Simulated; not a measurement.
**Geometry relaxation, with input and output: LiW$_{3}$S$_{8}$ (part 1 of 3)**

The run: geometry relaxation of LiW$_{3}$S$_{8}$ (slab, 12 atoms in the cell). Method and program: DFT PBE+D3(BJ), scalar-relativistic, plane waves, PAW, spin-polarised.

The structure derives from an entry of the Crystallography Open Database. It belongs to a series of runs on one base structure; here: Li in place of W, atoms relaxed. Figures and captions count atoms from 1; the log counts them from 0 in places.

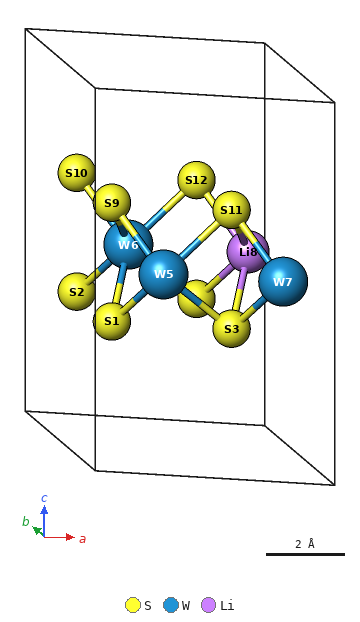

The structure as given in the input (ball-and-stick view of the cell of the calculation, with the vacuum cut short, seen slightly off an axis; atoms are numbered from 1 in the order of the input). An atom can appear more than once, as a periodic image.

## Input file
```yaml
crystal:
  lattice:
    - [6.3192031865, 0.0, 0.0]
    - [-3.1596015932, 5.4725904912, 0.0]
    - [0.0, 0.0, 21.1523062589]
  atoms:
    - { symbol: S, position: [0.1666666667, 0.3333333333, 0.4254855187] }
    - { symbol: S, position: [0.1666666667, 0.8333333333, 0.4254855187] }
    - { symbol: S, position: [0.6666666667, 0.3333333333, 0.4254855187] }
    - { symbol: S, position: [0.6666666667, 0.8333333333, 0.4254855187] }
    - { symbol: W, position: [0.3333333333, 0.1666666667, 0.5000000244] }
    - { symbol: W, position: [0.3333333333, 0.6666666667, 0.5000000244] }
    - { symbol: W, position: [0.8333333333, 0.1666666667, 0.5000000244] }
    - { symbol: Li, position: [0.8333333333, 0.6666666667, 0.5000000244], spin: 1.0 }
    - { symbol: S, position: [0.1666666667, 0.3333333333, 0.5745144813] }
    - { symbol: S, position: [0.1666666667, 0.8333333333, 0.5745144813] }
    - { symbol: S, position: [0.6666666667, 0.3333333333, 0.5745144813] }
    - { symbol: S, position: [0.6666666667, 0.8333333333, 0.5745144813] }
basis:
  ecutwfc: 420.0
  fft_grid_basis: typed
kpoints:
  mp_grid: { grid: [6, 6, 1] }
hamiltonian:
  xc: pbe
  dispersion: d3bj
  pseudopotentials: { kind: paw }
scf:
  occupations: { method: gaussian, width: 0.05 }
output:
  forces: true
  eigenvalues: true
  populations: true
efield:
  axis: 3
  dipole_correction: true
  ramp_width: 0.04
magnetization:
  spin_polarized: true
relax:
  adjacent_minimum: "off"
  f_tol: 0.04
  max_steps: 40
```

Command:
```bash
dft run input.yaml --threads 4 --pin off --max-ram 8847MiB --backend cpu --events-out ev --progress --plain --runs-dir out
```

## What the program printed
```
Engine: dft, x86_64-unknown-linux-gnu
Pseudopotentials: kind: paw
Pseudopotential: S, paw, valence charge 6, recommended cutoff 420 eV (normal), S.paw
Pseudopotential: W, paw, valence charge 14, recommended cutoff 420 eV (normal), W.paw
Pseudopotential: Li, paw, valence charge 3, recommended cutoff 420 eV (normal), Li.paw
Functional definition: PBE
  parameter kappa = 0.804
  parameter beta = 0.06672455060314922
  exchange = pbe_x(kappa = kappa, mu = beta*pi^2/3)
  correlation = pbe_c(beta = beta)
Crystal: 12 atoms, lattice volume = 731.498 Å³
Basis set: ecut = 420 eV, 14291 PW (Γ), exchange–correlation on 90×90×288 points (8 copies of the dense FFT grid, shifted against one another)
Bands: 59, of which v1, the nominal top of the filled ones, is band 47 counted from 1 (46 counted from 0)
Symmetry: 6 space group operations
k-points: 7 of 36 (time reversal used)
Non-local potential: S, projectors of the file, l = 0: 2, l = 1: 2, l = 2: 2
Non-local potential: W, projectors of the file, l = 0: 3, l = 1: 2, l = 2: 2, l = 3: 1
Non-local potential: Li, projectors of the file, l = 0: 3, l = 1: 2, l = 2: 1
PAW form: soft (Blöchl's): semilocal exchange-correlation on the pseudo side does not see the compensation charge
PAW one-centre angular grid: S, 110 points (default); XC on 64 Gauss nodes
PAW one-centre angular grid: W, 590 points (default); XC on 64 Gauss nodes
PAW one-centre angular grid: Li, 110 points (default); XC on 64 Gauss nodes
Initial density: superposition of atomic densities (neutral atoms: chi_scale 0, normalization atom)
Starting moments: Σ|m| = 1 μB on 1 of 12 sites
Initial wavefunctions: pseudopotential atomic-orbital guess
Functional: x = pbe(κ = 0.804, μ = 0.2195149727645171), c = pbe(β = 0.06672455060314922)
SCF iter   1: F=—  HF=-38586.516492 eV  |F-HF|=—  |Δ(HF+E_count)|=         —  Δρ=2.25e-2 (↑2.25e-2 ↓2.24e-2)  dr2=1.14e1  dr2_m=1.77e0  M=0.059 μB ∫|m|=0.098 μB  β_m=0.30  ethr=3.10e-3  p=-0.000 e·Å  D=-4.42e-12 V/Å  ΔV_dip=0.00 eV  dr2_dipole=3.78e-8  V_vac-E_F(+/−)=6.71/6.71 eV  ⟨swp⟩=7.9  Hψ=3887  notcnv=0  defer=5
efield: sawtooth ramp at fractional position 0.9800 (placed from the atoms, in the widest stretch of the axis that holds none; the zero of the levels goes with the place), width 0.0400; the density the first Hamiltonian is built on has a dipole p = -0.000 e·Å; the dipole correction subtracts the counter field D = -4.42e-12 V/Å, which shifts the + side's vacuum level by +0.00 eV against the − side's; the planar-averaged density in the ramp window peaks in size at 1.1e-6 e/Å³
preconditioner: auto → LDOS  [metal: Δε(μ)=0.035 eV  Ē_g=8.482 eV  σ=0.050 eV  W_gap=0.34  n_scr=78 (ndim 8)  ℏωp=11.2 eV  f_vac=0.665  D(μ)=3.26/eV (n_scr^D=6)]
spin=Collinear: LDOS preconditioning applied to the charge; magnetization (m = ρ↑ − ρ↓) channel mixes plain (no charge-response kernel on spin).
SCF iter   2: F=—  HF=-38584.785194 eV  |F-HF|=—  |Δ(HF+E_count)|=    1.73e0  Δρ=1.44e-2 (↑1.44e-2 ↓1.43e-2)  dr2=2.85e0  dr2_m=8.81e-1  M=0.141 μB ∫|m|=0.144 μB  β_m=0.30  ethr=3.10e-3  p=-0.000 e·Å  D=-2.43e-5 V/Å  ΔV_dip=0.00 eV  dr2_dipole=5.05e-8  V_vac-E_F(+/−)=6.09/6.09 eV  ⟨swp⟩=2.5  Hψ=1420  notcnv=0  defer=68  κ⁻¹=1.0e0(r=1)
SCF iter   3: F=—  HF=-38584.488871 eV  |F-HF|=—  |Δ(HF+E_count)|=   2.96e-1  Δρ=8.82e-3 (↑8.82e-3 ↓8.80e-3)  dr2=2.08e-1  dr2_m=4.40e-1  M=0.205 μB ∫|m|=0.207 μB  β_m=0.30  ethr=3.07e-3  p=-0.000 e·Å  D=-2.66e-5 V/Å  ΔV_dip=0.00 eV  dr2_dipole=6.91e-8  V_vac-E_F(+/−)=5.58/5.58 eV  ⟨swp⟩=2.1  Hψ=1196  notcnv=0  defer=68  κ⁻¹=1.6e-2(r=2)
SCF iter   4: F=—  HF=-38584.592323 eV  |F-HF|=—  |Δ(HF+E_count)|=   1.03e-1  Δρ=6.23e-3 (↑6.18e-3 ↓6.23e-3)  dr2=1.30e-1  dr2_m=2.21e-1  M=0.238 μB ∫|m|=0.239 μB  β_m=0.30  ethr=2.24e-4  p=-0.000 e·Å  D=-1.59e-5 V/Å  ΔV_dip=0.00 eV  dr2_dipole=2.20e-8  V_vac-E_F(+/−)=5.65/5.65 eV  ⟨swp⟩=2.3  Hψ=1629  notcnv=0  defer=76  κ⁻¹=8.1e-3(r=3)
SCF iter   5: F=—  HF=-38584.639369 eV  |F-HF|=—  |Δ(HF+E_count)|=   4.70e-2  Δρ=4.13e-3 (↑4.06e-3 ↓4.13e-3)  dr2=1.13e-2  dr2_m=1.10e-1  M=0.270 μB ∫|m|=0.270 μB  β_m=0.30  ethr=1.40e-4  p=-0.000 e·Å  D=-6.24e-6 V/Å  ΔV_dip=0.00 eV  dr2_dipole=2.04e-9  V_vac-E_F(+/−)=5.55/5.55 eV  ⟨swp⟩=2.3  Hψ=1419  notcnv=0  defer=76  κ⁻¹=2.2e-4(r=4)
SCF iter   6: F=—  HF=-38584.666513 eV  |F-HF|=—  |Δ(HF+E_count)|=   2.71e-2  Δρ=2.91e-3 (↑2.86e-3 ↓2.91e-3)  dr2=3.28e-3  dr2_m=5.55e-2  M=0.307 μB ∫|m|=0.308 μB  β_m=1.20  ethr=1.22e-5  p=-0.000 e·Å  D=-3.35e-6 V/Å  ΔV_dip=0.00 eV  dr2_dipole=9.04e-10  V_vac-E_F(+/−)=5.56/5.56 eV  ⟨swp⟩=2.0  Hψ=1340  notcnv=0  defer=76
Mixer restart at iter 6: flushing history
spin-set hold released at iteration 6 (site moments contracting): the magnetisation degrees of freedom join the quasi-Newton model from the next iteration; the mixer history was flushed
SCF iter   7: F=—  HF=-38584.651951 eV  |F-HF|=—  |Δ(HF+E_count)|=   1.46e-2  Δρ=7.42e-4 (↑6.46e-4 ↓7.42e-4)  dr2=2.41e-3  dr2_m=2.90e-3  M=0.475 μB ∫|m|=0.477 μB  β_m=0.31  ethr=3.53e-6  p=-0.000 e·Å  D=-2.69e-6 V/Å  ΔV_dip=0.00 eV  dr2_dipole=5.83e-10  V_vac-E_F(+/−)=5.56/5.56 eV  ⟨swp⟩=2.0  Hψ=1361  notcnv=0  defer=76
density mixer auto → msr1: a metal under ldos (density of states about μ 0.98 of a free-electron gas's, 78 screened modes)
SCF iter   8: F=—  HF=-38584.673503 eV  |F-HF|=—  |Δ(HF+E_count)|=   2.16e-2  Δρ=7.18e-4 (↑6.30e-4 ↓7.18e-4)  dr2=1.65e-3  dr2_m=2.82e-3  M=0.549 μB ∫|m|=0.550 μB  β_m=0.66  ethr=2.59e-6  p=-0.000 e·Å  D=-2.15e-6 V/Å  ΔV_dip=0.00 eV  dr2_dipole=4.17e-10  V_vac-E_F(+/−)=5.56/5.56 eV  ⟨swp⟩=2.0  Hψ=802  notcnv=0  defer=76
SCF iter   9: F=—  HF=-38584.699978 eV  |F-HF|=—  |Δ(HF+E_count)|=   2.65e-2  Δρ=5.25e-4 (↑4.62e-4 ↓5.25e-4)  dr2=1.99e-4  dr2_m=1.61e-3  M=0.833 μB ∫|m|=0.835 μB  β_m=0.83  ethr=1.77e-6  p=-0.000 e·Å  D=-3.94e-7 V/Å  ΔV_dip=0.00 eV  dr2_dipole=2.82e-11  V_vac-E_F(+/−)=5.57/5.57 eV  ⟨swp⟩=2.1  Hψ=1364  notcnv=0  defer=76
SCF iter  10: F=—  HF=-38584.705050 eV  |F-HF|=—  |Δ(HF+E_count)|=   5.07e-3  Δρ=3.64e-4 (↑3.51e-4 ↓3.64e-4)  dr2=3.37e-4  dr2_m=8.23e-4  M=1.086 μB ∫|m|=1.090 μB  β_m=0.91  ethr=2.14e-7  p=-0.000 e·Å  D=-1.55e-7 V/Å  ΔV_dip=0.00 eV  dr2_dipole=1.24e-11  V_vac-E_F(+/−)=5.56/5.56 eV  ⟨swp⟩=3.0  Hψ=1883  notcnv=0  defer=76
SCF iter  11: F=—  HF=-38584.706735 eV  |F-HF|=—  |Δ(HF+E_count)|=   1.69e-3  Δρ=2.46e-4 (↑2.46e-4 ↓2.26e-4)  dr2=3.66e-4  dr2_m=3.39e-4  M=1.191 μB ∫|m|=1.197 μB  β_m=0.96  ethr=2.14e-7  p=0.000 e·Å  D=1.69e-7 V/Å  ΔV_dip=-0.00 eV  dr2_dipole=4.18e-12  V_vac-E_F(+/−)=5.55/5.55 eV  ⟨swp⟩=2.6  Hψ=1782  notcnv=0  defer=76
SCF iter  12: F=—  HF=-38584.707609 eV  |F-HF|=—  |Δ(HF+E_count)|=   8.73e-4  Δρ=1.67e-4 (↑1.67e-4 ↓1.55e-4)  dr2=5.79e-4  dr2_m=1.23e-4  M=1.256 μB ∫|m|=1.264 μB  β_m=0.71  ethr=2.14e-7  p=-0.000 e·Å  D=-6.65e-7 V/Å  ΔV_dip=0.00 eV  dr2_dipole=2.06e-10  V_vac-E_F(+/−)=5.55/5.55 eV  ⟨swp⟩=3.2  Hψ=2018  notcnv=0  defer=76
SCF iter  13: F=—  HF=-38584.707814 eV  |F-HF|=—  |Δ(HF+E_count)|=   2.05e-4  Δρ=7.67e-5 (↑7.34e-5 ↓7.67e-5)  dr2=3.61e-5  dr2_m=3.49e-5  M=1.307 μB ∫|m|=1.316 μB  β_m=0.86  ethr=2.14e-7  p=-0.000 e·Å  D=-1.94e-7 V/Å  ΔV_dip=0.00 eV  dr2_dipole=2.33e-11  V_vac-E_F(+/−)=5.55/5.55 eV  ⟨swp⟩=2.0  Hψ=1372  notcnv=0  defer=76
SCF iter  14: F=—  HF=-38584.707931 eV  |F-HF|=—  |Δ(HF+E_count)|=   1.18e-4  Δρ=2.68e-5 (↑2.68e-5 ↓2.37e-5)  dr2=6.07e-6  dr2_m=3.64e-6  M=1.377 μB ∫|m|=1.388 μB  β_m=0.92  ethr=3.88e-8  p=0.000 e·Å  D=1.63e-7 V/Å  ΔV_dip=-0.00 eV  dr2_dipole=4.93e-12  V_vac-E_F(+/−)=5.55/5.55 eV  ⟨swp⟩=14.5  Hψ=4688  notcnv=0
SCF iter  15: F=—  HF=-38584.707941 eV  |F-HF|=—  |Δ(HF+E_count)|=   9.73e-6  Δρ=9.84e-6 (↑7.25e-6 ↓9.84e-6)  dr2=9.81e-7  dr2_m=4.13e-7  M=1.366 μB ∫|m|=1.377 μB  β_m=0.83  ethr=6.52e-9  p=0.000 e·Å  D=4.36e-9 V/Å  ΔV_dip=-0.00 eV  dr2_dipole=1.08e-12  V_vac-E_F(+/−)=5.55/5.55 eV  ⟨swp⟩=6.0  Hψ=3071  notcnv=0
SCF iter  16: F=—  HF=-38584.707942 eV  |F-HF|=—  |Δ(HF+E_count)|=   4.82e-7  Δρ=7.29e-6 (↑3.70e-6 ↓7.29e-6)  dr2=5.71e-7  dr2_m=1.67e-7  M=1.363 μB ∫|m|=1.374 μB  β_m=0.84  ethr=1.06e-9  p=0.000 e·Å  D=3.43e-8 V/Å  ΔV_dip=-0.00 eV  dr2_dipole=1.57e-13  V_vac-E_F(+/−)=5.55/5.55 eV  ⟨swp⟩=3.6  Hψ=2187  notcnv=0
SCF iter  17: F=-38584.707942 eV  HF=-38584.707942 eV  |F-HF|=7.00e-8  |Δ(HF+E_count)|=   4.02e-7  Δρ=3.12e-6 (↑1.62e-6 ↓3.12e-6)  dr2=1.50e-7  dr2_m=2.90e-8  M=1.365 μB ∫|m|=1.376 μB  ethr=6.14e-10  p=0.000 e·Å  D=5.44e-8 V/Å  ΔV_dip=-0.00 eV  dr2_dipole=8.05e-15  V_vac-E_F(+/−)=5.55/5.55 eV  ⟨swp⟩=2.6  Hψ=1661  notcnv=0
SCF 1 converged in 17 iterations: F = -38584.707942 eV  dr2 = 1.50e-7
  greatest PAW one-centre occupation: 1.000 electrons in one spin orbital (limit 2), on the Li atom at site 7 (counted from 0), in its partial waves of l = 0
relax step   1: F+E_penalty+E_count = -38584.70794199 eV  Δ(F+E_penalty+E_count) = +0.000e0 eV  max|allowed force component| = 8.485e-1 eV/Å  Δτ_max = 0.0000 Å  (17 SCF iters, dr2 threshold 4.00e-5 eV, accepted)
Initial density: handed on by an earlier stage of this run
Starting moments: Σ|m| = 1 μB on 1 of 12 sites; this step starts from the density that it was given
Initial wavefunctions: those handed on with the density
iter 1 solved again at ethr=1.78e-4 eV; its pass at ethr=3.10e-3 eV (dr2=1.65e-1 eV) is discarded
```

The PBE+D3(BJ) relaxation behind this (12 atoms in its input) took 82 s of wall time on 4 threads of Intel Xeon Platinum 8259CL (Skylake/Cascade Lake), with a peak memory of 1.6 GiB. The host was shared, so the time is rough. The program was a development build.
